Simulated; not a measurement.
# The crystal structure of HfN

HfN in the cubic space group F4̄3m, with a = 4.867 Å. The picture shows the structure after relaxing cell and atoms with PBEsol.

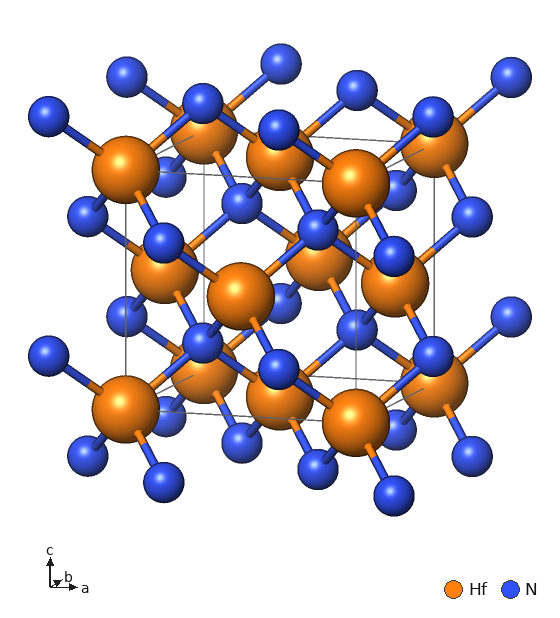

Thin lines mark the conventional cell. Atoms beyond the cell are drawn where they complete the neighbours of those inside.

## Questions

1. By how many N atoms is Hf surrounded, and in which shape?
2. And seen from N: to which atoms is it bound?
3. Which formula do these two numbers give?

## Answers

1. Four N, at the corners of a regular tetrahedron, 2.11 Å away.
2. To four Hf.
3. Each Hf has 4 bonds to N and each N has 4 to Hf, so there is 4/4 = 1 N for each Hf: HfN.

This is not the usual form of HfN, which has the space group Fm3̄m.

Measured cost: 6.1 s on 4 threads of AMD EPYC 7R13 (Zen 3), shared host (cell relaxation, PBEsol, HfN, 2 atoms, k-mesh 18×18×18, cutoff 420 eV).
